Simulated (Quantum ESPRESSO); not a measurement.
# BaMn2Sb2: parallel and opposed starts, part 2 of 2

Aim: find out which collinear order of BaMn2Sb2 costs least.

Quantum ESPRESSO 7.5; PBE; plane waves with GBRV 1.5 PBE potentials, no spin-orbit coupling.

So far, largest spin moment in the atom's sphere (μB): step 2 (start 1: ferro ++) 3.61.

### 3. Run 2 (antiferro +−)

pw.in reads:

```
&CONTROL
  calculation = 'scf'
  prefix = 'pwscf'
  outdir = './tmp'
  pseudo_dir = './pseudo'
  disk_io = 'nowf'
  tprnfor = .true.
  tstress = .true.
/
&SYSTEM
  ibrav = 0
  celldm(1) = 8
  nat = 5
  ntyp = 4
  ecutwfc = 40
  ecutrho = 280
  nbnd = 45
  occupations = 'smearing'
  smearing = 'fd'
  degauss = 0.00734986
  nspin = 2
  starting_magnetization(1) = 0
  starting_magnetization(2) = 0.2333
  starting_magnetization(3) = -0.2333
  starting_magnetization(4) = 0
/
&ELECTRONS
  conv_thr = 1d-08
  electron_maxstep = 150
  mixing_beta = 0.3
/
ATOMIC_SPECIES
Ba    137.3270 ba_pbe_v1.uspp.F.UPF
Mn1    54.9380 mn_pbe_v1.5.uspp.F.UPF
Mn2    54.9380 mn_pbe_v1.5.uspp.F.UPF
Sb    121.7600 sb_pbe_v1.4.uspp.F.UPF
CELL_PARAMETERS alat
  -0.5350648500468    0.5350648500468    1.5287676478349
   0.5350648500468   -0.5350648500468    1.5287676478349
   0.5350648500468    0.5350648500468   -1.5287676478349
ATOMIC_POSITIONS crystal
Ba      0.0000000000    0.0000000000    0.0000000000
Mn1     0.7500000000    0.2500000000    0.5000000000
Mn2     0.2500000000    0.7500000000    0.5000000000
Sb      0.6362330000    0.6362330000    0.0000000000
Sb      0.3637670000    0.3637670000    0.0000000000
K_POINTS automatic
10 10 10 0 0 0
```

The run is started by

```bash
> OMP_NUM_THREADS=1 mpirun -n 8 pw.x -nk 8 -in pw.in > pw.out
```

The program printed:

```text
[banner, memory and clock lines left out]
Program PWSCF v.7.5 starts

     Message from routine setup:
     using ibrav=0 with symmetry is DISCOURAGED, use correct ibrav instead

     bravais-lattice index     =            0
     lattice parameter (alat)  =       8.0000  a.u.
     unit-cell volume          =     896.3637 (a.u.)^3
     number of atoms/cell      =            5
     number of atomic types    =            4
     number of electrons       =        70.00
     number of Kohn-Sham states=           45
     kinetic-energy cutoff     =      40.0000  Ry
     charge density cutoff     =     280.0000  Ry
     scf convergence threshold =      1.0E-08
     mixing beta               =       0.3000
     number of iterations used =            8  plain     mixing
     Exchange-correlation=  SLA  PW   PBX  PBC
                           (   1   4   3   4   0   0   0)

     celldm(1)=   8.000000  celldm(2)=   0.000000  celldm(3)=   0.000000
     celldm(4)=   0.000000  celldm(5)=   0.000000  celldm(6)=   0.000000

     crystal axes: (cart. coord. in units of alat)
               a(1) = (  -0.535065   0.535065   1.528768 )
               a(2) = (   0.535065  -0.535065   1.528768 )
               a(3) = (   0.535065   0.535065  -1.528768 )

     reciprocal axes: (cart. coord. in units 2 pi/alat)
               b(1) = ( -0.000000  0.934466  0.327061 )
               b(2) = (  0.934466 -0.000000  0.327061 )
               b(3) = (  0.934466  0.934466  0.000000 )

     PseudoPot. # 1 for Ba read from file:
     ba_pbe_v1.uspp.F.UPF
     Pseudo is Ultrasoft + core correction, Zval = 10.0

     PseudoPot. # 2 for Mn read from file:
     mn_pbe_v1.5.uspp.F.UPF
     Pseudo is Ultrasoft + core correction, Zval = 15.0

     PseudoPot. # 3 for Mn read from file:
     mn_pbe_v1.5.uspp.F.UPF
     Pseudo is Ultrasoft + core correction, Zval = 15.0

     PseudoPot. # 4 for Sb read from file:
     sb_pbe_v1.4.uspp.F.UPF
     Pseudo is Ultrasoft + core correction, Zval = 15.0

     atomic species   valence    mass     pseudopotential
     Ba               10.00   137.32700     Ba( 1.00)
     Mn1              15.00    54.93800     Mn( 1.00)
     Mn2              15.00    54.93800     Mn( 1.00)
     Sb               15.00   121.76000     Sb( 1.00)

     Starting magnetic structure
     atomic species   magnetization
     Ba              0.000
     Mn1             0.233
     Mn2            -0.233
     Sb              0.000

      8 Sym. Ops. (no inversion) found

   Cartesian axes

     site n.     atom                  positions (alat units)
         1        Ba     tau(   1) = (   0.0000000   0.0000000   0.0000000  )
         2        Mn1    tau(   2) = (   0.0000000   0.5350649   0.7643838  )
         3        Mn2    tau(   3) = (   0.5350649   0.0000000   0.7643838  )
         4        Sb     tau(   4) = (  -0.0000000   0.0000000   1.9453049  )
         5        Sb     tau(   5) = (   0.0000000   0.0000000   1.1122304  )

     number of k points=   102  Fermi-Dirac smearing, width (Ry)=  0.0073

     Number of k-points >= 100: set verbosity='high' to print them.

     Dense  grid:    70853 G-vectors     FFT dimensions: (  75,  75,  75)

     Smooth grid:    30689 G-vectors     FFT dimensions: (  60,  60,  60)

     Check: negative core charge=   -0.000022
     Generating pointlists ...
     new r_m :   0.3563 (alat units)  2.8504 (a.u.) for type    1
     new r_m :   0.2633 (alat units)  2.1060 (a.u.) for type    2
     new r_m :   0.2633 (alat units)  2.1060 (a.u.) for type    3
     new r_m :   0.2633 (alat units)  2.1060 (a.u.) for type    4

     Initial potential from superposition of free atoms

     starting charge      66.9848, renormalised to      70.0000

     negative rho (up, down):  5.003E-02 5.003E-02
     Starting wfcs are   57 randomized atomic wfcs

     Self-consistent Calculation

     iteration #  1     ecut=    40.00 Ry     beta= 0.30
     Davidson diagonalization with overlap
     ethr =  1.00E-02,  avg # of iterations =  3.7

     negative rho (up, down):  4.506E-02 4.506E-02

     total energy              =    -856.97930475 Ry
     estimated scf accuracy    <      16.47559583 Ry

     total magnetization       =    -0.00 Bohr mag/cell
     absolute magnetization    =     4.24 Bohr mag/cell

     iteration #  2     ecut=    40.00 Ry     beta= 0.30
     Davidson diagonalization with overlap
     ethr =  1.00E-02,  avg # of iterations =  4.5

     negative rho (up, down):  4.450E-02 4.449E-02

     total energy              =    -859.81988992 Ry
     estimated scf accuracy    <      44.24950008 Ry

     total magnetization       =    -0.00 Bohr mag/cell
     absolute magnetization    =     0.54 Bohr mag/cell

     [... further iterations left out ...]

     iteration # 16     ecut=    40.00 Ry     beta= 0.30
     Davidson diagonalization with overlap
     ethr =  5.08E-11,  avg # of iterations =  3.5

     negative rho (up, down):  4.364E-02 4.364E-02

     total energy              =    -862.74903948 Ry
     estimated scf accuracy    <       0.00000001 Ry

     total magnetization       =     0.00 Bohr mag/cell
     absolute magnetization    =     8.26 Bohr mag/cell

     iteration # 17     ecut=    40.00 Ry     beta= 0.30
     Davidson diagonalization with overlap
     ethr =  2.04E-11,  avg # of iterations =  2.0

     negative rho (up, down):  4.364E-02 4.364E-02

     Magnetic moment per site  (integrated on atomic sphere of radius R)
     atom   1 (R=0.356)  charge=  8.1797  magn=  0.0000
     atom   2 (R=0.263)  charge= 13.4994  magn=  3.6846
     atom   3 (R=0.263)  charge= 13.4994  magn= -3.6846
     atom   4 (R=0.263)  charge= 12.3084  magn= -0.0000
     atom   5 (R=0.263)  charge= 12.3084  magn= -0.0000

     End of self-consistent calculation

     Number of k-points >= 100: set verbosity='high' to print the bands.

     the Fermi energy is    10.8731 ev

!    total energy              =    -862.74903948 Ry
     estimated scf accuracy    <          3.4E-09 Ry
     smearing contrib. (-TS)   =      -0.00286225 Ry
     internal energy E=F+TS    =    -862.74617723 Ry

     The total energy is F=E-TS. E is the sum of the following terms:
     one-electron contribution =    -527.95349838 Ry
     hartree contribution      =     294.96301750 Ry
     xc contribution           =    -169.31910610 Ry
     ewald contribution        =    -460.43659025 Ry

     total magnetization       =     0.00 Bohr mag/cell
     absolute magnetization    =     8.26 Bohr mag/cell

     convergence has been achieved in  17 iterations

     negative rho (up, down):  4.364E-02 4.364E-02

     Forces acting on atoms (cartesian axes, Ry/au):

     atom    1 type  1   force =     0.00000000   -0.00000000    0.00000000
     atom    2 type  2   force =     0.00000000   -0.00000000   -0.00000000
     atom    3 type  3   force =    -0.00000000    0.00000000    0.00000000
     atom    4 type  4   force =    -0.00000000   -0.00000000   -0.00001780
     atom    5 type  4   force =     0.00000000    0.00000000    0.00001780

     Total force =     0.000025     Total SCF correction =     0.000021
     SCF correction compared to forces is large: reduce conv_thr to get better values

     Computing stress (Cartesian axis) and pressure

     negative rho (up, down):  4.364E-02 4.364E-02
          total   stress  (Ry/bohr**3)                   (kbar)     P=        3.95
  -0.00002482  -0.00000000  -0.00000000           -3.65       -0.00       -0.00
   0.00000000  -0.00002482  -0.00000000            0.00       -3.65       -0.00
   0.00000000   0.00000000   0.00013017            0.00        0.00       19.15
```

Wall time 10 min (8 MPI ranks of Arm Neoverse N1, shared host); peak memory 2.3 GiB.

Spin moment in the atom's sphere by atom:

```csv
atom,spin moment in the atom's sphere (μB)
Ba1,0.00
Mn2,3.68
Mn3,-3.68
Sb4,0.00
Sb5,0.00
```

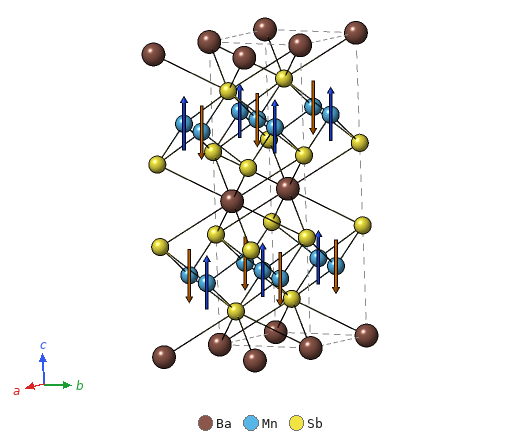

Spin moment in the atom's sphere as arrows, the longest 3.68 μB. Up and down stand for the sign. Arrows give size and sign along the axis of quantisation, drawn up and down the page. The two directions have two colours. 2×1×1 conventional cells are drawn. Some periodic images of atoms are drawn too.

Numbers from this step:

```
smearing term TS       : 0.03894 eV
pressure               : 0.3948 GPa
magnetization          : 0 μB
absolute magnetization : 8.259 μB
final state            : antiferromagnetic
```

### 4. Start 3: antiferro q=(1/2,1/2,1/2) +−+−

The cell is doubled to 10 atoms to hold this order. The wavevector q is in fractions of the reciprocal vectors of the crystal's primitive cell, as the cells of these inputs are built from it; moments change sign between cells as cos(2π q·R).

pw.in reads:

```
&CONTROL
  calculation = 'scf'
  prefix = 'pwscf'
  outdir = './tmp'
  pseudo_dir = './pseudo'
  disk_io = 'nowf'
  tprnfor = .true.
  tstress = .true.
/
&SYSTEM
  ibrav = 0
  celldm(1) = 8
  nat = 10
  ntyp = 4
  ecutwfc = 40
  ecutrho = 280
  nbnd = 86
  occupations = 'smearing'
  smearing = 'fd'
  degauss = 0.00734986
  nspin = 2
  starting_magnetization(1) = 0
  starting_magnetization(2) = 0.2333
  starting_magnetization(3) = -0.2333
  starting_magnetization(4) = 0
/
&ELECTRONS
  conv_thr = 2d-08
  electron_maxstep = 150
  mixing_beta = 0.3
/
ATOMIC_SPECIES
Ba    137.3270 ba_pbe_v1.uspp.F.UPF
Mn1    54.9380 mn_pbe_v1.5.uspp.F.UPF
Mn2    54.9380 mn_pbe_v1.5.uspp.F.UPF
Sb    121.7600 sb_pbe_v1.4.uspp.F.UPF
CELL_PARAMETERS alat
  -1.0701297000936    1.0701297000936    3.0575352956698
   0.0000000000000    0.0000000000000    3.0575352956698
   0.0000000000000    1.0701297000936    0.0000000000000
ATOMIC_POSITIONS crystal
Ba      0.0000000000    0.0000000000    0.0000000000
Ba      0.5000000000    0.0000000000    0.0000000000
Mn1     0.0000000000    0.2500000000    0.5000000000
Mn2     0.5000000000    0.2500000000    0.5000000000
Mn1     0.5000000000    0.7500000000    0.5000000000
Mn2     0.0000000000    0.7500000000    0.5000000000
Sb      0.0000000000    0.6362330000    0.0000000000
Sb      0.5000000000    0.6362330000    0.0000000000
Sb      0.0000000000    0.3637670000    0.0000000000
Sb      0.5000000000    0.3637670000    0.0000000000
K_POINTS automatic
5 10 10 0 0 0
```

The program printed:

```text
     [... lines left out ...]
Program PWSCF v.7.5 starts
     [... lines left out ...]
     number of atoms/cell      =           10
     [... lines left out ...]
     number of electrons       =       140.00
     number of Kohn-Sham states=           86
     kinetic-energy cutoff     =      40.0000  Ry
     charge density cutoff     =     280.0000  Ry
     scf convergence threshold =      2.0E-08
     [... lines left out ...]
     16 Sym. Ops., with inversion, found ( 8 have fractional translation)
     [... lines left out ...]
     number of k points=    63  Fermi-Dirac smearing, width (Ry)=  0.0073
     [... lines left out ...]
     iteration # 18     ecut=    40.00 Ry     beta= 0.30
     [... lines left out ...]
     Magnetic moment per site  (integrated on atomic sphere of radius R)
     atom   1 (R=0.356)  charge=  8.1953  magn= -0.0000
     atom   2 (R=0.356)  charge=  8.1953  magn= -0.0000
     atom   3 (R=0.263)  charge= 13.5066  magn=  3.6173
     atom   4 (R=0.263)  charge= 13.5066  magn= -3.6173
     atom   5 (R=0.263)  charge= 13.5066  magn=  3.6173
     atom   6 (R=0.263)  charge= 13.5066  magn= -3.6173
     atom   7 (R=0.263)  charge= 12.2906  magn=  0.0473
     atom   8 (R=0.263)  charge= 12.2907  magn= -0.0473
     atom   9 (R=0.263)  charge= 12.2907  magn= -0.0473
     atom  10 (R=0.263)  charge= 12.2906  magn=  0.0473
     [... lines left out ...]
     the Fermi energy is    10.7668 ev
!    total energy              =   -1725.42790840 Ry
     estimated scf accuracy    <          6.9E-09 Ry
     smearing contrib. (-TS)   =      -0.02203836 Ry
     [... lines left out ...]
     total magnetization       =    -0.00 Bohr mag/cell
     absolute magnetization    =    16.06 Bohr mag/cell
     convergence has been achieved in  18 iterations
     [... lines left out ...]
     Total force =     0.002154     Total SCF correction =     0.000232
     [... lines left out ...]
          total   stress  (Ry/bohr**3)                   (kbar)     P=        2.72
     [... lines left out ...]
```

It took 32 min on 8 MPI ranks; peak memory 4.5 GiB.

Spin moment in the atom's sphere by atom:

```csv
atom,spin moment in the atom's sphere (μB)
Ba1,0.00
Ba2,0.00
Mn3,3.62
Mn4,-3.62
Mn5,3.62
Mn6,-3.62
Sb7,0.05
Sb8,-0.05
Sb9,-0.05
Sb10,0.05
```

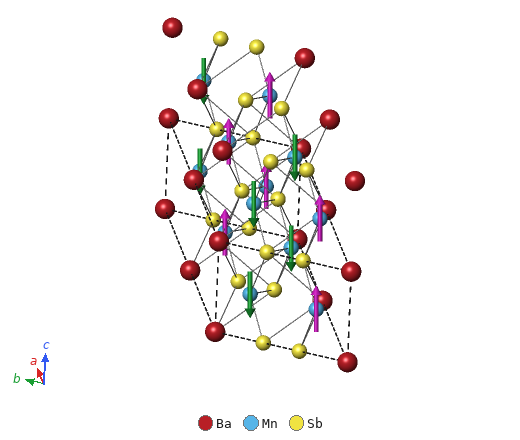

Spin moment in the atom's sphere as arrows, the longest 3.62 μB. Up and down stand for the sign. Arrows give size and sign along the axis of quantisation, drawn up and down the page. The two directions have two colours. Bonds to atoms that aren't drawn are left out. 1×1×2 cells are drawn. Some periodic images of atoms are drawn too.

Numbers from this step:

```
smearing term TS       : 0.2998 eV
pressure               : 0.2718 GPa
magnetization          : 0 μB
absolute magnetization : 16.06 μB
final state            : antiferromagnetic
```

### 5. Run 4, typed as no spin polarisation

pw.in reads:

```
&CONTROL
  calculation = 'scf'
  prefix = 'pwscf'
  outdir = './tmp'
  pseudo_dir = './pseudo'
  disk_io = 'nowf'
  tprnfor = .true.
  tstress = .true.
/
&SYSTEM
  ibrav = 0
  celldm(1) = 8
  nat = 5
  ntyp = 3
  ecutwfc = 40
  ecutrho = 280
  nbnd = 45
  occupations = 'smearing'
  smearing = 'fd'
  degauss = 0.00734986
/
&ELECTRONS
  conv_thr = 1d-08
  electron_maxstep = 150
  mixing_beta = 0.3
/
ATOMIC_SPECIES
Ba    137.3270 ba_pbe_v1.uspp.F.UPF
Mn     54.9380 mn_pbe_v1.5.uspp.F.UPF
Sb    121.7600 sb_pbe_v1.4.uspp.F.UPF
CELL_PARAMETERS alat
  -0.5350648500468    0.5350648500468    1.5287676478349
   0.5350648500468   -0.5350648500468    1.5287676478349
   0.5350648500468    0.5350648500468   -1.5287676478349
ATOMIC_POSITIONS crystal
Ba      0.0000000000    0.0000000000    0.0000000000
Mn      0.7500000000    0.2500000000    0.5000000000
Mn      0.2500000000    0.7500000000    0.5000000000
Sb      0.6362330000    0.6362330000    0.0000000000
Sb      0.3637670000    0.3637670000    0.0000000000
K_POINTS automatic
10 10 10 0 0 0
```

The program printed:

```text
     [... lines left out ...]
Program PWSCF v.7.5 starts
     [... lines left out ...]
     number of atoms/cell      =            5
     [... lines left out ...]
     number of electrons       =        70.00
     number of Kohn-Sham states=           45
     kinetic-energy cutoff     =      40.0000  Ry
     charge density cutoff     =     280.0000  Ry
     scf convergence threshold =      1.0E-08
     [... lines left out ...]
     16 Sym. Ops., with inversion, found
     [... lines left out ...]
     number of k points=   102  Fermi-Dirac smearing, width (Ry)=  0.0073
     [... lines left out ...]
     iteration # 15     ecut=    40.00 Ry     beta= 0.30
     [... lines left out ...]
     the Fermi energy is    10.4684 ev
!    total energy              =    -862.57747666 Ry
     estimated scf accuracy    <          6.9E-09 Ry
     smearing contrib. (-TS)   =      -0.02576798 Ry
     [... lines left out ...]
     convergence has been achieved in  15 iterations
     [... lines left out ...]
     Total force =     0.085885     Total SCF correction =     0.000230
     [... lines left out ...]
          total   stress  (Ry/bohr**3)                   (kbar)     P=      -81.39
     [... lines left out ...]
```

Wall time 4.4 min (8 MPI ranks); peak memory 1.5 GiB.

Read from the output:

| Item | Value |
| --- | --- |
| smearing term TS | 0.3506 eV |
| pressure | -8.139 GPa |
| final state | non-magnetic (no spin polarisation) |

### 6. Ranking

An order is kept where moments of 0.15 μB or more survive with the typed signs; meshes match where a doubled cell samples the same k points as the first cell.

Orders:

| start | final state | typed order kept | energy over the lowest (meV a seeded atom) | largest site moment (μB) | net moment (μB a cell of the first run) | mesh matched | CPU time (s) |
| --- | --- | --- | --- | --- | --- | --- | --- |
| ferro ++ | ferromagnetic | yes | 215.7 | 3.606 | 7.635 | yes | 4732 |
| antiferro +- | antiferromagnetic | yes | 0 | 3.685 | 0 | yes | 4906 |
| antiferro q=(1/2,1/2,1/2) +-+- | antiferromagnetic | yes | 238.7 | 3.617 | 0 | yes | 15573 |
| no spin polarisation | non-magnetic | - | 1167 | 0 | 0 | yes | 2092 |

### 7. Results

```yaml
lowest_state_found: antiferromagnetic (from antiferro +-)
largest_site_moment: 3.68 μB
next_state_with_moments: ferromagnetic, 216 meV a seeded atom higher
state_without_moments: 1167 meV a seeded atom higher
```

Forming the moments gains more than four times the spread of the orders, as local moments do. Only these 4 starts were compared; other wavevectors, canted and longer-period orders were not. Energies are free energies at an electronic temperature of 1160 K, which lowers moments and differences where the moments are itinerant.

[Logs and program files are shortened in this print: banners, set-up blocks, solver, clock and traceback lines can be left out without a mark of their own.]

[Logs are printed without paths, hosts, clocks, repeated set-up lines and the standing remarks that a program may print on its own settings, such as how far it seeks lower states.]

[Hosts, paths, dates, database ids (printed as entryN), source tags and the programs' standing remarks are cut or masked in the printed files.]

[Where a cell is said to come from a database of computed structures, the database is the Materials Project.]
